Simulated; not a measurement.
Molecular dynamics of Si₂₁H₃₀ (part 1 of 4)

System: Si₂₁H₃₀ (Si22H30 off rod).
Method: RKS r2SCAN/def2-SVP.

The geometry comes from this level: r2SCAN-D4/def2-SVP.

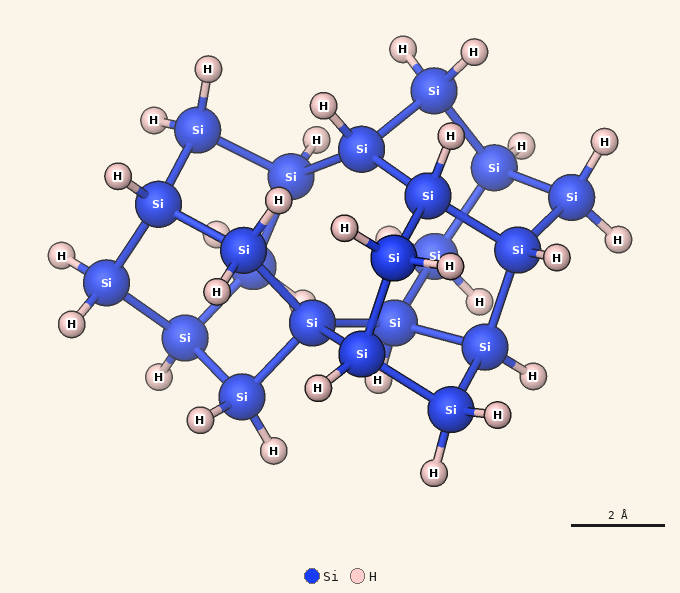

**Figure 1.** The input geometry (ball-and-stick view, seen at a tilt). Bond lengths as drawn: H–Si 1.49 to 1.51 Å and Si–Si 2.34 to 2.41 Å.

Input file
```yaml
crystal:
  periodic: [false, false, false]
  atoms:
    - {symbol: Si, position_ang: [1.342305, -4.062338, -1.599859]}
    - {symbol: Si, position_ang: [-1.803070, 1.603760, -3.458526]}
    - {symbol: Si, position_ang: [0.989158, -0.823566, -3.646837]}
    - {symbol: Si, position_ang: [-1.202863, -1.455241, -0.734880]}
    - {symbol: Si, position_ang: [-1.146262, 2.112565, 0.873166]}
    - {symbol: Si, position_ang: [0.477265, -1.455007, 0.991862]}
    - {symbol: Si, position_ang: [0.633475, 2.060642, -0.741171]}
    - {symbol: Si, position_ang: [-1.805197, -0.803134, 3.762004]}
    - {symbol: Si, position_ang: [1.015006, 1.628957, 3.773209]}
    - {symbol: Si, position_ang: [3.520059, -0.994635, -1.012362]}
    - {symbol: Si, position_ang: [-2.623957, 0.098766, -1.841373]}
    - {symbol: Si, position_ang: [-2.576205, 0.613805, 2.044822]}
    - {symbol: Si, position_ang: [-0.174227, -2.551256, -2.557665]}
    - {symbol: Si, position_ang: [-0.568713, -2.550998, 2.785019]}
    - {symbol: Si, position_ang: [2.269851, -2.683461, 0.056471]}
    - {symbol: Si, position_ang: [-0.505543, 0.389277, -4.986945]}
    - {symbol: Si, position_ang: [-0.402469, 3.230822, -2.500663]}
    - {symbol: Si, position_ang: [1.975753, 0.516480, -1.969503]}
    - {symbol: Si, position_ang: [-0.187070, 3.309879, 2.656634]}
    - {symbol: Si, position_ang: [1.821786, 0.126104, 2.149766]}
    - {symbol: Si, position_ang: [-0.417374, 0.432499, 5.196006]}
    - {symbol: H, position_ang: [2.358529, -4.573498, -2.572807]}
    - {symbol: H, position_ang: [0.620501, -5.222359, -0.985396]}
    - {symbol: H, position_ang: [-3.010947, 2.207484, -4.113759]}
    - {symbol: H, position_ang: [2.131055, -1.372021, -4.452747]}
    - {symbol: H, position_ang: [-2.202408, -2.421789, -0.158208]}
    - {symbol: H, position_ang: [-2.152245, 3.001874, 0.193004]}
    - {symbol: H, position_ang: [1.675664, 2.946661, -0.118432]}
    - {symbol: H, position_ang: [-3.028446, -1.294740, 4.479925]}
    - {symbol: H, position_ang: [2.212105, 2.159185, 4.506467]}
    - {symbol: H, position_ang: [4.276781, -1.554789, -2.180645]}
    - {symbol: H, position_ang: [4.505469, -0.346012, -0.093895]}
    - {symbol: H, position_ang: [-3.456191, -0.896964, -2.601465]}
    - {symbol: H, position_ang: [-3.555934, 0.836235, -0.936078]}
    - {symbol: H, position_ang: [-3.439565, -0.210368, 1.146360]}
    - {symbol: H, position_ang: [-3.471489, 1.632195, 2.694233]}
    - {symbol: H, position_ang: [-1.197864, -3.176434, -3.457405]}
    - {symbol: H, position_ang: [-1.453690, -3.669427, 2.333336]}
    - {symbol: H, position_ang: [0.444099, -3.086740, 3.750499]}
    - {symbol: H, position_ang: [3.059188, -3.401374, 1.108265]}
    - {symbol: H, position_ang: [-1.345843, -0.544779, -5.802785]}
    - {symbol: H, position_ang: [0.229289, 1.311057, -5.910745]}
    - {symbol: H, position_ang: [0.594385, 3.701194, -3.515796]}
    - {symbol: H, position_ang: [-1.182165, 4.407908, -2.005214]}
    - {symbol: H, position_ang: [2.790818, 1.546189, -2.707068]}
    - {symbol: H, position_ang: [0.723088, 4.397107, 2.179497]}
    - {symbol: H, position_ang: [-1.234757, 3.903294, 3.547978]}
    - {symbol: H, position_ang: [2.693552, 0.884215, 1.199847]}
    - {symbol: H, position_ang: [2.722344, -0.840519, 2.868713]}
    - {symbol: H, position_ang: [-1.224869, 1.365987, 6.044352]}
    - {symbol: H, position_ang: [0.365540, -0.477089, 6.092094]}
basis:
  gaussian: {orbitals: def2-SVP, fitting: {mean_field: def2-universal-jkfit}}
hamiltonian: {xc: {name: r2SCAN}}
md: {timestep: 0.5 fs, n_steps: 15, ensemble: nvt_nose_hoover, temperature: 500, initial_velocities: maxwell_boltzmann, seed: 952}
scf: {omitted_lower_state_checks: [starts]}
```

Command:
```bash
dft run in.yaml --threads 2 --pin off --events-out ev --progress --plain --max-ram 20480MiB --backend cuda --devices 0, --max-vram 18GiB
```

The program's output
```
Functional definition: r2SCAN
  name "r2SCAN"
  cite "Furness, Kaplan, Ning, Perdew & Sun, J. Phys. Chem. Lett. 11, 8208 (2020) doi:10.1021/acs.jpclett.0c02405"
  cite "Furness, Kaplan, Ning, Perdew & Sun, J. Phys. Chem. Lett. 11, 9248 (2020) doi:10.1021/acs.jpclett.0c03077"
  parent r2scan
  parameter k0 = 0.174
  parameter k1 = 0.065
  parameter a1 = 4.9479
  exchange = r2scan_x(k0 = k0, k1 = k1, a1 = a1)
  correlation = r2scan_c
these checks for a lower state are left out or cut short: starts
3228 factors; integrals over basis functions are off by at most 3.2e-1 eV
mean field evaluation 1: about -165854.1653 eV, gradient 2.8e1 eV
mean field evaluation 2: about -165853.4046 eV, gradient 3.5e1 eV
mean field evaluation 4: about -165857.5461 eV, gradient 3.2e0 eV
mean field evaluation 8: about -165857.5596 eV, gradient 1.0e-1 eV
mean field evaluation 16: about -165857.5596 eV, gradient 5.7e-5 eV
mean field -165857.55963580 eV, -6095.1528943239 hartree, gradient 5.7e-5 eV, S^2 0.000000; 0 other end points of the search recorded, 0 dependent functions left out
the calculation of the forces begins
reference -165857.55966146 eV, -6095.1528952668 hartree; 162, 162 occupied and 366, 366 virtual orbitals, 3228 factors
md step     0: t =     0.00 fs  T =   500.0 K  F+E_penalty+E_count = -165857.55963580 eV  E_kin = 3.166870 eV  conserved = -165854.39276582 eV  (29 SCF iters)
these checks for a lower state are left out or cut short: starts, cluster_reference, orbital_swaps, neighbouring_geometries, increment
3228 factors; integrals over basis functions are off by at most 3.2e-1 eV
mean field -165857.52852513 eV, -6095.1517510279 hartree, gradient 6.3e-5 eV, S^2 0.000000; 0 other end points of the search recorded, 0 dependent functions left out
[... from here on the field's lines of each further geometry are left out, up to the last ...]
md step     1: t =     0.50 fs  T =   495.1 K  F+E_penalty+E_count = -165857.52852513 eV  E_kin = 3.135878 eV  conserved = -165854.39264720 eV  (29 SCF iters)
md step     2: t =     1.00 fs  T =   481.0 K  F+E_penalty+E_count = -165857.43872032 eV  E_kin = 3.046736 eV  conserved = -165854.39198686 eV  (28 SCF iters)
md step     3: t =     1.50 fs  T =   459.5 K  F+E_penalty+E_count = -165857.30127794 eV  E_kin = 2.910424 eV  conserved = -165854.39086356 eV  (29 SCF iters)
md step     4: t =     2.00 fs  T =   433.4 K  F+E_penalty+E_count = -165857.13438607 eV  E_kin = 2.744950 eV  conserved = -165854.38946564 eV  (29 SCF iters)
md step     5: t =     2.50 fs  T =   406.1 K  F+E_penalty+E_count = -165856.96039169 eV  E_kin = 2.572392 eV  conserved = -165854.38806447 eV  (28 SCF iters)
md step     6: t =     3.00 fs  T =   381.2 K  F+E_penalty+E_count = -165856.80153042 eV  E_kin = 2.414688 eV  conserved = -165854.38696418 eV  (29 SCF iters)
md step     7: t =     3.50 fs  T =   361.4 K  F+E_penalty+E_count = -165856.67524451 eV  E_kin = 2.289045 eV  conserved = -165854.38640173 eV  (28 SCF iters)
md step     8: t =     4.00 fs  T =   348.0 K  F+E_penalty+E_count = -165856.59052544 eV  E_kin = 2.204367 eV  conserved = -165854.38646957 eV  (28 SCF iters)
md step     9: t =     4.50 fs  T =   341.0 K  F+E_penalty+E_count = -165856.54649671 eV  E_kin = 2.159863 eV  conserved = -165854.38708344 eV  (29 SCF iters)
md step    10: t =     5.00 fs  T =   338.9 K  F+E_penalty+E_count = -165856.53364455 eV  E_kin = 2.146235 eV  conserved = -165854.38803041 eV  (29 SCF iters)
md step    11: t =     5.50 fs  T =   339.3 K  F+E_penalty+E_count = -165856.53702736 eV  E_kin = 2.148793 eV  conserved = -165854.38905965 eV  (29 SCF iters)
md step    12: t =     6.00 fs  T =   339.7 K  F+E_penalty+E_count = -165856.54015577 eV  E_kin = 2.151261 eV  conserved = -165854.38996040 eV  (29 SCF iters)
md step    13: t =     6.50 fs  T =   337.7 K  F+E_penalty+E_count = -165856.52833390 eV  E_kin = 2.139072 eV  conserved = -165854.39060102 eV  (29 SCF iters)
md step    14: t =     7.00 fs  T =   331.8 K  F+E_penalty+E_count = -165856.49081664 eV  E_kin = 2.101527 eV  conserved = -165854.39093439 eV  (28 SCF iters)
the calculation of the forces begins
reference -165856.42174357 eV, -6095.1110775557 hartree; 162, 162 occupied and 366, 366 virtual orbitals, 3228 factors
these checks for a lower state are left out or cut short: starts
3228 factors; integrals over basis functions are off by at most 3.2e-1 eV
mean field -165856.42171800 eV, -6095.1110766159 hartree, gradient 6.0e-5 eV, S^2 0.000000; 0 other end points of the search recorded, 0 dependent functions left out
the calculation of the forces begins
reference -165856.42174357 eV, -6095.1110775557 hartree; 162, 162 occupied and 366, 366 virtual orbitals, 3228 factors
md step    15: t =     7.50 fs  T =   320.9 K  F+E_penalty+E_count = -165856.42171800 eV  E_kin = 2.032724 eV  conserved = -165854.39097097 eV  (15 SCF iters)
```

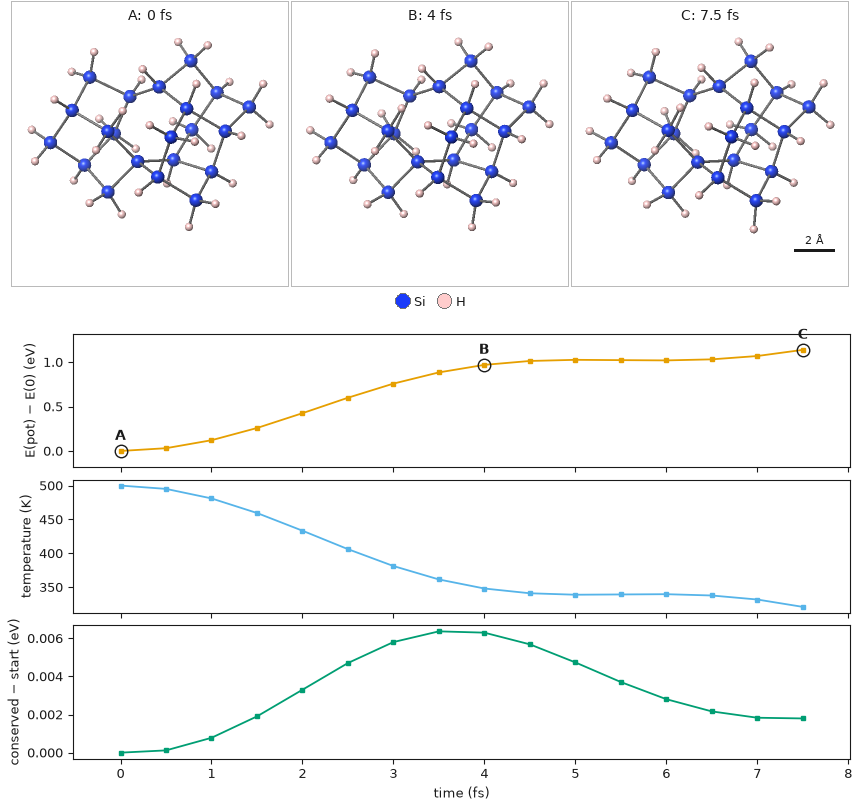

**Figure 2.** Frames of the molecular dynamics (ball-and-stick, seen at a tilt) above the curves, on which the letters mark them. The trajectory kept here has 16 frames over 7.5 fs. The temperature starts at 500 K, ranges from 321 to 500 K and averages 337 K over the second half. The potential energy ends 1.138 eV above its first value. The conserved quantity stays within 0.0064 eV. After an unweighted best fit of the last frame on the first, the root-mean-square displacement is 0.16 Å, and H30 has moved furthest (0.51 Å).

```
Total energy: -165856.42174357 eV, -6095.1110775557 hartree
Atom 0 at     1.321482    -4.085436    -1.607170 Å, force     0.069140    -0.108124    -0.438391 eV/Å
Atom 1 at    -1.772924     1.596296    -3.447693 Å, force    -0.623048    -0.491437    -0.088630 eV/Å
Atom 2 at     0.981841    -0.835388    -3.595212 Å, force     0.804936    -0.179528    -0.649695 eV/Å
Atom 3 at    -1.254470    -1.466072    -0.734600 Å, force     0.370238    -0.360660     0.034647 eV/Å
Atom 4 at    -1.131282     2.155904     0.872207 Å, force    -0.251347    -0.694558     0.016307 eV/Å
Atom 5 at     0.473842    -1.485797     0.991959 Å, force     0.291622     0.517546    -0.099673 eV/Å
Atom 6 at     0.630687     2.085902    -0.749389 Å, force     0.061438    -0.062505     0.246164 eV/Å
Atom 7 at    -1.796028    -0.781630     3.776153 Å, force    -0.459987    -0.556030     0.122510 eV/Å
Atom 8 at     1.012538     1.630997     3.754382 Å, force    -0.359463     0.836958     1.059214 eV/Å
Atom 9 at     3.526665    -0.985238    -1.040227 Å, force     0.193770    -0.822291     0.322778 eV/Å
Atom 10 at    -2.643922     0.113998    -1.815345 Å, force    -0.003707    -0.184142    -0.009349 eV/Å
Atom 11 at    -2.567486     0.618066     2.068221 Å, force     0.393785     0.502100    -0.673098 eV/Å
Atom 12 at    -0.183146    -2.537928    -2.558312 Å, force    -0.370032    -0.286261     0.497237 eV/Å
Atom 13 at    -0.556132    -2.585828     2.765239 Å, force    -0.367671     0.352170     0.439143 eV/Å
Atom 14 at     2.264914    -2.717609     0.054699 Å, force    -0.063594     0.058715     0.057066 eV/Å
Atom 15 at    -0.445800     0.387729    -4.973622 Å, force    -0.151229    -0.165067    -0.234084 eV/Å
Atom 16 at    -0.435471     3.208018    -2.497980 Å, force     0.330944     0.440207    -0.223380 eV/Å
Atom 17 at     2.006642     0.545904    -1.985987 Å, force     0.097475     0.118849     0.242774 eV/Å
Atom 18 at    -0.226243     3.319410     2.677266 Å, force     0.257875     0.099504    -0.030931 eV/Å
Atom 19 at     1.837628     0.176811     2.127354 Å, force     0.174201    -0.280671     0.143102 eV/Å
Atom 20 at    -0.415868     0.409862     5.154566 Å, force     0.588827     0.231594     0.550278 eV/Å
Atom 21 at     2.351556    -4.451077    -2.640328 Å, force     0.011701     0.028616     0.074486 eV/Å
Atom 22 at     0.672724    -5.394818    -1.204913 Å, force     0.048929     0.386577     0.131828 eV/Å
Atom 23 at    -2.994103     2.064766    -4.192678 Å, force     0.061705     0.141977     0.105957 eV/Å
Atom 24 at     2.058937    -1.619818    -4.366038 Å, force    -0.220822     0.561057     0.202422 eV/Å
Atom 25 at    -2.159575    -2.517958    -0.145307 Å, force    -0.107961     0.127043    -0.036448 eV/Å
Atom 26 at    -2.168167     3.012212     0.196094 Å, force     0.005758    -0.016564    -0.030562 eV/Å
Atom 27 at     1.571591     3.042122    -0.065656 Å, force     0.183308    -0.073237    -0.230268 eV/Å
Atom 28 at    -2.966435    -1.306032     4.579599 Å, force     0.033542     0.049123    -0.220516 eV/Å
Atom 29 at     1.857004     2.326406     4.866206 Å, force     0.082032    -0.492143    -0.916829 eV/Å
Atom 30 at     4.228372    -1.755298    -2.164035 Å, force    -0.071454     0.557416     0.314343 eV/Å
Atom 31 at     4.502291    -0.398661    -0.037437 Å, force    -0.123556    -0.129023    -0.380875 eV/Å
Atom 32 at    -3.453408    -0.813988    -2.683426 Å, force    -0.061730    -0.043617     0.160444 eV/Å
Atom 33 at    -3.536633     0.698912    -0.761969 Å, force    -0.060724     0.195466    -0.326870 eV/Å
Atom 34 at    -3.136456    -0.484019     1.187022 Å, force    -0.377204     0.686336     0.127143 eV/Å
Atom 35 at    -3.334214     1.938566     2.362528 Å, force    -0.253455    -1.130520     0.162659 eV/Å
Atom 36 at    -1.157489    -3.159307    -3.515955 Å, force    -0.025144     0.051710     0.012160 eV/Å
Atom 37 at    -1.384981    -3.676875     2.153488 Å, force    -0.058592     0.038034     0.232865 eV/Å
Atom 38 at     0.287496    -3.117251     3.902838 Å, force     0.017368     0.014876    -0.373756 eV/Å
Atom 39 at     2.966015    -3.533196     1.112828 Å, force     0.069721     0.241154    -0.106144 eV/Å
Atom 40 at    -1.184673    -0.596649    -5.841184 Å, force    -0.132292     0.109926     0.184914 eV/Å
Atom 41 at     0.194925     1.341814    -5.937185 Å, force     0.145930     0.018335     0.166515 eV/Å
Atom 42 at     0.528993     3.579684    -3.588680 Å, force     0.034469     0.154970     0.117259 eV/Å
Atom 43 at    -1.180344     4.415968    -2.027031 Å, force     0.000544     0.005891    -0.027021 eV/Å
Atom 44 at     2.863000     1.608500    -2.629474 Å, force    -0.078979    -0.121605    -0.136558 eV/Å
Atom 45 at     0.675537     4.389738     2.099857 Å, force    -0.215456    -0.050057     0.307703 eV/Å
Atom 46 at    -1.289013     3.862758     3.600938 Å, force     0.180445     0.063189    -0.179949 eV/Å
Atom 47 at     2.715724     1.071105     1.286397 Å, force    -0.012012    -0.430985    -0.039726 eV/Å
Atom 48 at     2.642288    -0.833310     2.926079 Å, force     0.115859     0.217080    -0.265966 eV/Å
Atom 49 at    -1.103701     1.305204     6.153306 Å, force    -0.075296    -0.052324    -0.233712 eV/Å
Atom 50 at     0.496854    -0.457872     5.980518 Å, force    -0.100805    -0.075069    -0.079488 eV/Å
Dipole moment:    -0.009912    -0.007750    -0.077672 e Å
Checks for a lower state left out: starts
```

Trajectory as extended XYZ (Å, eV, eV/Å), 16 frames, from step=0 to step=15
```
51
Properties=species:S:1:pos:R:3:forces:R:3 step=0 time_fs=0.0 energy=-165857.55964 temperature=500.0
Si    1.3423   -4.0623   -1.5999    0.0061  -0.0167  -0.0040
Si   -1.8031    1.6038   -3.4585   -0.0086   0.0083  -0.0114
Si    0.9892   -0.8236   -3.6468    0.0065  -0.0041  -0.0129
Si   -1.2029   -1.4552   -0.7349   -0.0101  -0.0094  -0.0043
Si   -1.1463    2.1126    0.8732   -0.0070   0.0128   0.0042
Si    0.4773   -1.4550    0.9919    0.0054  -0.0113   0.0051
Si    0.6335    2.0606   -0.7412    0.0070   0.0159  -0.0034
Si   -1.8052   -0.8031    3.7620   -0.0087  -0.0066   0.0130
Si    1.0150    1.6290    3.7732    0.0040   0.0079   0.0116
Si    3.5201   -0.9946   -1.0124    0.0151  -0.0050  -0.0027
Si   -2.6240    0.0988   -1.8414   -0.0154  -0.0044  -0.0105
Si   -2.5762    0.6138    2.0448   -0.0130   0.0059   0.0081
Si   -0.1742   -2.5513   -2.5577   -0.0031  -0.0101  -0.0088
Si   -0.5687   -2.5510    2.7850   -0.0028  -0.0125   0.0113
Si    2.2699   -2.6835    0.0565    0.0083  -0.0094   0.0025
Si   -0.5055    0.3893   -4.9869   -0.0028  -0.0005  -0.0148
Si   -0.4025    3.2308   -2.5007   -0.0011   0.0150  -0.0059
Si    1.9758    0.5165   -1.9695    0.0111   0.0016  -0.0083
Si   -0.1871    3.3099    2.6566   -0.0001   0.0125   0.0073
Si    1.8218    0.1261    2.1498    0.0116   0.0007   0.0082
Si   -0.4174    0.4325    5.1960    0.0013   0.0049   0.0145
H     2.3585   -4.5735   -2.5728   -0.0001  -0.0034  -0.0001
H     0.6205   -5.2224   -0.9854    0.0003  -0.0022  -0.0013
H    -3.0109    2.2075   -4.1138   -0.0011   0.0016  -0.0008
H     2.1311   -1.3720   -4.4527    0.0012   0.0009  -0.0035
H    -2.2024   -2.4218   -0.1582   -0.0011  -0.0012  -0.0008
H    -2.1522    3.0019    0.1930   -0.0012   0.0009   0.0012
H     1.6757    2.9467   -0.1184    0.0004   0.0030  -0.0012
H    -3.0284   -1.2947    4.4799   -0.0016  -0.0012   0.0022
H     2.2121    2.1592    4.5065    0.0016   0.0011   0.0016
H     4.2768   -1.5548   -2.1806    0.0036   0.0007  -0.0003
H     4.5055   -0.3460   -0.0939    0.0040  -0.0003  -0.0009
H    -3.4562   -0.8970   -2.6015   -0.0035   0.0008  -0.0006
H    -3.5559    0.8362   -0.9361   -0.0040   0.0005  -0.0023
H    -3.4396   -0.2104    1.1464   -0.0039  -0.0026   0.0025
H    -3.4715    1.6322    2.6942   -0.0039  -0.0007   0.0008
H    -1.1979   -3.1764   -3.4574    0.0001  -0.0025  -0.0016
H    -1.4537   -3.6694    2.3333   -0.0011  -0.0018   0.0025
H     0.4441   -3.0867    3.7505   -0.0013  -0.0033   0.0024
H     3.0592   -3.4014    1.1083    0.0021  -0.0025   0.0000
H    -1.3458   -0.5448   -5.8028   -0.0003   0.0013  -0.0035
H     0.2293    1.3111   -5.9107   -0.0011   0.0012  -0.0022
H     0.5944    3.7012   -3.5158   -0.0003   0.0032  -0.0005
H    -1.1822    4.4079   -2.0052    0.0006   0.0034  -0.0019
H     2.7908    1.5462   -2.7071    0.0034   0.0010  -0.0019
H     0.7231    4.3971    2.1795   -0.0005   0.0042   0.0021
H    -1.2348    3.9033    3.5480    0.0009   0.0029   0.0000
H     2.6936    0.8842    1.1998    0.0024  -0.0001   0.0016
H     2.7223   -0.8405    2.8687    0.0018  -0.0007   0.0024
H    -1.2249    1.3660    6.0444   -0.0002  -0.0003   0.0030
H     0.3655   -0.4771    6.0921   -0.0005   0.0003   0.0024
```

Timing: the run behind this (51 atoms in its input) took 2.3 min (wall time) on one NVIDIA H100 GPU, with 2 threads of AMD EPYC 7R13. The host and GPU were shared with other jobs. The program was a development build.
